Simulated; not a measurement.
# Magnetic order in a calculation of GdPd₃

GdPd₃, cubic, space group Pm3̄m (No. 221). Collinear spins, PBEsol+U. Arrows show the moments; their direction in space is only a way to draw them. Other atoms are drawn small. Thin lines mark a cell that repeats in the calculation.

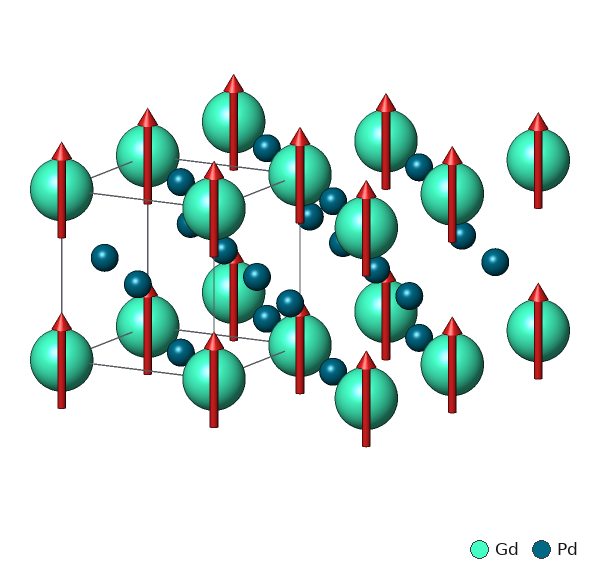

The Gd atoms carry 7.03 μB each, as the program attributes them to the atoms. The cell that ran holds one such atom, so the moments of all Gd atoms are parallel by construction. Whether this order is the lowest in energy takes runs of other orders to tell.

Measured cost: 12 s on 4 threads of Arm Neoverse V1, shared host (SCF, PBEsol+U, spin-polarised, GdPd3, 4 atoms, k-mesh 10×10×10, cutoff 420 eV).
